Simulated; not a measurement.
# Si3H6S: one molecule under many settings

How do the results and run time of Si3H6S respond when the settings are drawn wide?

The runs use an electronic-structure code, Gaussian basis; the settings change from run to run.

## Step 1: The relaxed structure

The geometry comes from an earlier relaxation with PBE0-D4 in a triple-zeta def2 set; it is a stationary point, not always the lowest conformer.

SMILES `S[SiH]1[SiH2][SiH2]1`, 10 atoms, charge 0, spin multiplicity 1.

Atoms are counted from 1 here; the program's logs count them from 0.

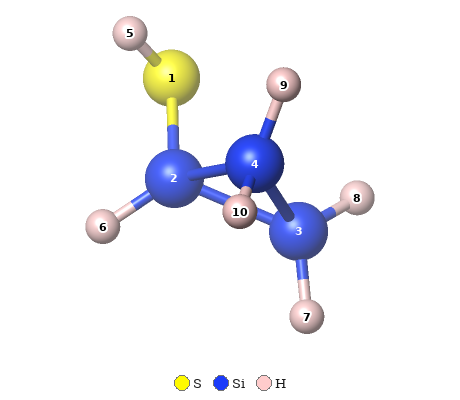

The geometry (sulfur yellow, silicon blue, hydrogen pink); atoms are numbered from 1 in the order of the file.

## Step 2: PBEsol/aug-cc-pVDZ

Set apart from the defaults: coordinates scaled by 0.96, finite nuclei.

The input, in.yaml:

```yaml
crystal:
  periodic: [false, false, false]
  atoms:
    - {symbol: S, position_ang: [-2.076755, 0.100945, -1.329367]}
    - {symbol: Si, position_ang: [-0.936164, 0.293881, 0.361857]}
    - {symbol: Si, position_ang: [0.532525, -1.381747, 0.461960]}
    - {symbol: Si, position_ang: [1.218506, 0.683262, -0.072877]}
    - {symbol: H, position_ang: [-2.042197, 1.346848, -1.665251]}
    - {symbol: H, position_ang: [-1.609624, 0.807419, 1.509055]}
    - {symbol: H, position_ang: [0.942694, -1.845599, 1.745355]}
    - {symbol: H, position_ang: [0.454354, -2.417914, -0.510777]}
    - {symbol: H, position_ang: [1.582691, 1.021623, -1.406832]}
    - {symbol: H, position_ang: [2.013842, 1.342034, 0.909757]}
basis:
  gaussian: {orbitals: aug-cc-pVDZ, nuclear_model: gaussian}
hamiltonian: {xc: {name: PBEsol}}
output: {forces: true}
```

On the command line:

```bash
$ dft run in.yaml --threads 2 --pin off --events-out ev --progress --plain --max-ram 4352MiB
```

Standard output, shortened:

```text
Functional definition: PBEsol
  name "PBEsol"
  cite "Perdew et al., Phys. Rev. Lett. 100, 136406 (2008) doi:10.1103/PhysRevLett.100.136406"
  cite "Perdew, Burke & Ernzerhof, Phys. Rev. Lett. 77, 3865 (1996) doi:10.1103/PhysRevLett.77.3865"
  parent pbesol
[...]
1711 factors; their error is unknown
[...]
mean field -34486.24403170 eV, -1267.3460925494 hartree, gradient 2.2e-5 eV, S^2 0.000000; 0 other end points of the search recorded, 0 dependent functions left out
[...]
reference -34486.24413290 eV, -1267.3460962683 hartree; 32, 32 occupied and 130, 130 virtual orbitals, 1711 factors
Total energy: -34486.24413290 eV, -1267.3460962683 hartree
Atom 0 at    -2.076755     0.100945    -1.329367 Å, force    -1.246561    -2.448679    -1.160769 eV/Å
Atom 1 at    -0.936164     0.293881     0.361857 Å, force    -0.160901     0.331444     0.632052 eV/Å
Atom 2 at     0.532525    -1.381747     0.461960 Å, force     0.111050    -0.428061     0.030857 eV/Å
Atom 3 at     1.218506     0.683262    -0.072877 Å, force     0.332348     0.260984    -0.127724 eV/Å
Atom 4 at    -2.042197     1.346848    -1.665251 Å, force     0.019191     2.280771    -0.695456 eV/Å
Atom 5 at    -1.609624     0.807419     1.509055 Å, force    -0.740073     0.579918     1.371399 eV/Å
Atom 6 at     0.942694    -1.845599     1.745355 Å, force     0.481262    -0.505006     1.496055 eV/Å
Atom 7 at     0.454354    -2.417914    -0.510777 Å, force    -0.109970    -1.188195    -1.149782 eV/Å
Atom 8 at     1.582691     1.021623    -1.406832 Å, force     0.394827     0.380528    -1.558878 eV/Å
Atom 9 at     2.013842     1.342034     0.909757 Å, force     0.918827     0.736296     1.162246 eV/Å
Dipole moment:     0.075234     0.155390     0.039392 e Å
```

Run time: 2.8 s. Hardware: 2 threads of Intel Xeon 6975P-C, shared host; peak memory 0.27 GiB.

Largest force 2.983 eV/Å, dipole 0.85 D.

## Step 3: SPW92/def2-TZVPD

Options: high accuracy.

The input, in.yaml:

```yaml
crystal:
  periodic: [false, false, false]
  atoms:
    - {symbol: S, position_ang: [-2.163287, 0.105151, -1.384757]}
    - {symbol: Si, position_ang: [-0.975171, 0.306126, 0.376934]}
    - {symbol: Si, position_ang: [0.554714, -1.439319, 0.481208]}
    - {symbol: Si, position_ang: [1.269277, 0.711731, -0.075914]}
    - {symbol: H, position_ang: [-2.127289, 1.402967, -1.734637]}
    - {symbol: H, position_ang: [-1.676692, 0.841061, 1.571932]}
    - {symbol: H, position_ang: [0.981973, -1.922499, 1.818078]}
    - {symbol: H, position_ang: [0.473286, -2.518661, -0.532059]}
    - {symbol: H, position_ang: [1.648637, 1.064191, -1.465450]}
    - {symbol: H, position_ang: [2.097752, 1.397952, 0.947664]}
basis:
  gaussian: {orbitals: def2-TZVPD}
hamiltonian: {xc: {name: SPW92}}
accuracy: high
```

The command is unchanged.

Standard output:

```text
Functional definition: SPW92
  name "SPW92"
  cite "Dirac, Proc. Camb. Phil. Soc. 26, 376 (1930) doi:10.1017/S0305004100016108"
  cite "Slater, Phys. Rev. 81, 385 (1951) doi:10.1103/PhysRev.81.385"
  cite "Perdew & Wang, Phys. Rev. B 45, 13244 (1992) doi:10.1103/PhysRevB.45.13244"
  exchange = slater_x
  correlation = pw_c
3845 factors; integrals over basis functions are off by at most 4.0e-9 eV
mean field evaluation 1: about -34430.9628 eV, gradient 2.7e1 eV
mean field evaluation 2: about -34429.9101 eV, gradient 3.4e1 eV
mean field evaluation 4: about -34433.7880 eV, gradient 2.9e0 eV
mean field evaluation 8: about -34433.8011 eV, gradient 2.7e-1 eV
mean field evaluation 16: about -34433.8013 eV, gradient 2.0e-4 eV
mean field -34433.80131515 eV, -1265.4188582630 hartree, gradient 8.6e-8 eV, S^2 0.000000; 0 other end points of the search recorded, 0 dependent functions left out
reference -34433.80132163 eV, -1265.4188585012 hartree; 32, 32 occupied and 197, 197 virtual orbitals, 3845 factors
Total energy: -34433.80132163 eV, -1265.4188585012 hartree
```

Wall time 9 s (2 threads of Intel Xeon 6975P-C, shared host); peak memory 1.3 GiB.

## Step 4: wB97X-V/6-31G

This run has high accuracy.

in.yaml: that of step 3 with these lines changed.

```diff
@@ -14,4 +14,5 @@
 basis:
-  gaussian: {orbitals: def2-TZVPD}
-hamiltonian: {xc: {name: SPW92}}
+  gaussian: {orbitals: 6-31G}
+hamiltonian: {xc: {name: wB97X-V}}
 accuracy: high
+output: {forces: true}
```

Same command.

Standard output, shortened:

```text
Functional definition: wB97X-V
  name "wB97X-V"
  cite "Mardirossian & Head-Gordon, Phys. Chem. Chem. Phys. 16, 9904 (2014) doi:10.1039/C3CP54374A"
  cite "Becke, J. Chem. Phys. 107, 8554 (1997) doi:10.1063/1.475007"
  cite "Vydrov & Van Voorhis, J. Chem. Phys. 133, 244103 (2010) doi:10.1063/1.3521275"
[...]
      + integral(e_c_pw_opposite_spin*poly(b97_u_opposite, cos0, cos1)) + vv10(b, c)
1544 factors; integrals over basis functions are off by at most 5.2e-9 eV
464 factors; integrals over basis functions are off by at most 2.3e-9 eV
[...]
mean field -34554.81137838 eV, -1269.8658960630 hartree, gradient 1.9e-8 eV, S^2 0.000000; 0 other end points of the search recorded, 0 dependent functions left out
[...]
reference -34554.81137817 eV, -1269.8658960554 hartree; 32, 32 occupied and 32, 32 virtual orbitals, 1544 factors
Total energy: -34554.81137817 eV, -1269.8658960554 hartree
Atom 0 at    -2.163287     0.105151    -1.384757 Å, force    -0.857897    -0.522172    -1.003122 eV/Å
Atom 1 at    -0.975171     0.306126     0.376934 Å, force     0.499325    -0.004491     1.248260 eV/Å
Atom 2 at     0.554714    -1.439319     0.481208 Å, force     0.158696    -0.307453     0.107991 eV/Å
Atom 3 at     1.269277     0.711731    -0.075914 Å, force     0.346104     0.157920    -0.071778 eV/Å
Atom 4 at    -2.127289     1.402967    -1.734637 Å, force    -0.142102     0.602843    -0.386036 eV/Å
Atom 5 at    -1.676692     0.841061     1.571932 Å, force    -0.062738     0.063097     0.114871 eV/Å
Atom 6 at     0.981973    -1.922499     1.818078 Å, force     0.025942    -0.037524     0.195295 eV/Å
Atom 7 at     0.473286    -2.518661    -0.532059 Å, force    -0.033789    -0.071245    -0.167458 eV/Å
Atom 8 at     1.648637     1.064191    -1.465450 Å, force     0.012900     0.005612    -0.196414 eV/Å
Atom 9 at     2.097752     1.397952     0.947664 Å, force     0.053559     0.113414     0.158393 eV/Å
Dipole moment:     0.249325     0.255633     0.185991 e Å
```

Run time: 21 s. Hardware: 2 threads of Intel Xeon 6975P-C, shared host; peak memory 0.47 GiB.

Largest force 1.419 eV/Å, dipole 1.93 D.

## Step 5: wB97/STO-3G

Set apart from the defaults: multiplicity 3, atoms shaken by 0.03 Å.

The input, in.yaml:

```yaml
crystal:
  periodic: [false, false, false]
  atoms:
    - {symbol: S, position_ang: [-2.188632, 0.053459, -1.445325]}
    - {symbol: Si, position_ang: [-0.955916, 0.270742, 0.344558]}
    - {symbol: Si, position_ang: [0.563643, -1.392747, 0.505178]}
    - {symbol: Si, position_ang: [1.304520, 0.707428, -0.014518]}
    - {symbol: H, position_ang: [-2.122378, 1.415318, -1.692472]}
    - {symbol: H, position_ang: [-1.682855, 0.797202, 1.582513]}
    - {symbol: H, position_ang: [0.977361, -1.955247, 1.829645]}
    - {symbol: H, position_ang: [0.522331, -2.562489, -0.506075]}
    - {symbol: H, position_ang: [1.615335, 1.050809, -1.456471]}
    - {symbol: H, position_ang: [2.106272, 1.375828, 0.986998]}
basis:
  gaussian: {orbitals: STO-3G}
magnetization: {spin_polarized: true, initial_magnetization: 2}
hamiltonian: {xc: {name: wB97}}
```

Launched as before.

Standard output, shortened:

```text
Functional definition: wB97
  name "wB97"
  cite "Chai & Head-Gordon, J. Chem. Phys. 128, 084106 (2008) doi:10.1063/1.2834918"
  cite "Becke, J. Chem. Phys. 107, 8554 (1997) doi:10.1063/1.475007"
[...]
  # The coefficients of nought are those of the uniform gas.
[...]
      + integral(e_c_pw_opposite_spin*poly(b97_u_opposite, 1, cos1, cos2, cos3, cos4))
463 factors; integrals over basis functions are off by at most 3.2e-5 eV
234 factors; integrals over basis functions are off by at most 1.9e-6 eV
[...]
mean field -34162.89753165 eV, -1255.4633278444 hartree, gradient 4.0e-5 eV, S^2 2.006962; 4 other end points of the search recorded, 0 dependent functions left out
reference -34162.89752429 eV, -1255.4633275739 hartree; 33, 31 occupied and 9, 11 virtual orbitals, 463 factors
Total energy: -34162.89752429 eV, -1255.4633275739 hartree
```

Wall time 6 s (2 threads of Intel Xeon 6975P-C, shared host); peak memory 0.26 GiB.

⟨S²⟩ 2.007.

## Step 6: BCCD(T)/6-31++G**

Set apart from the defaults: multiplicity 3, a point charge of -1.00 e beside it, 2 DIIS vectors.

The input, in.yaml:

```yaml
crystal:
  periodic: [false, false, false]
  atoms:
    - {symbol: S, position_ang: [-2.163287, 0.105151, -1.384757]}
    - {symbol: Si, position_ang: [-0.975171, 0.306126, 0.376934]}
    - {symbol: Si, position_ang: [0.554714, -1.439319, 0.481208]}
    - {symbol: Si, position_ang: [1.269277, 0.711731, -0.075914]}
    - {symbol: H, position_ang: [-2.127289, 1.402967, -1.734637]}
    - {symbol: H, position_ang: [-1.676692, 0.841061, 1.571932]}
    - {symbol: H, position_ang: [0.981973, -1.922499, 1.818078]}
    - {symbol: H, position_ang: [0.473286, -2.518661, -0.532059]}
    - {symbol: H, position_ang: [1.648637, 1.064191, -1.465450]}
    - {symbol: H, position_ang: [2.097752, 1.397952, 0.947664]}
basis:
  gaussian: {orbitals: "6-31++G**", point_charges: [{charge: -1.00, position_ang: [5.817, 0.422, -0.965]}]}
magnetization: {spin_polarized: true, initial_magnetization: 2}
hamiltonian: {xc: {name: HF}}
correlation: {method: bccd_t, diis_vectors: 2}
```

Launched as before.

Standard output, shortened:

```text
Functional definition: HF
  name "HF"
  cite "Fock, Z. Phys. 61, 126 (1930) doi:10.1007/BF01340294"
  parent pbe
[...]
1103 factors; integrals over basis functions are off by at most 1.4e-3 eV
[...]
mean field -34492.88089998 eV, -1267.5899929597 hartree, gradient 2.4e-6 eV, S^2 2.018132; 14 other end points of the search recorded, 0 dependent functions left out
determinant -34492.88089998 eV, -1267.5899929597 hartree, with singles and doubles -34505.68252694 eV, -1268.0604440734 hartree
determinant -34492.84798946 eV, -1267.5887835206 hartree, with singles and doubles -34505.64370145 eV, -1268.0590172631 hartree
determinant -34492.84595501 eV, -1267.5887087560 hartree, with singles and doubles -34505.66579031 eV, -1268.0598290135 hartree
determinant -34492.04622659 eV, -1267.5593192787 hartree, with singles and doubles -34504.83422180 eV, -1268.0292694344 hartree
[...]
determinant -34492.84798946 eV, -1267.5887835206 hartree, with singles and doubles -34505.64973779 eV, -1268.0592390942 hartree
determinant -34492.84595501 eV, -1267.5887087560 hartree, with singles and doubles -34505.66032649 eV, -1268.0596282218 hartree
determinant -34491.99810348 eV, -1267.5575507869 hartree, with singles and doubles -34505.51332771 eV, -1268.0542261163 hartree
20 core orbitals not correlated: weight in the atoms' cores, before any rotation towards them, 1.000 or more for the frozen orbitals, at most 0.000 for the correlated occupied ones
reference -34492.88089998 eV, -1267.5899929597 hartree; 13, 11 occupied and 95, 97 virtual orbitals, 1103 factors
second order -11.05399414 eV of doubles, -0.00000000 eV of singles
cycle   1  -12.76624670 eV  change    2.3e-2 eV  update   2.2e-2
[...]
cycle  32  -12.76474155 eV  change   -7.5e-6 eV  update   2.0e-5
perturbative correction -0.54150059 eV, -0.0198997798 hartree
Total energy: -34506.18714211 eV, -1268.0789883390 hartree
```

It took 4.4 min on 2 threads of Intel Xeon 6975P-C, shared host; peak memory 1.8 GiB.

⟨S²⟩ 2.018.

(Continued in part 2 of 2.)
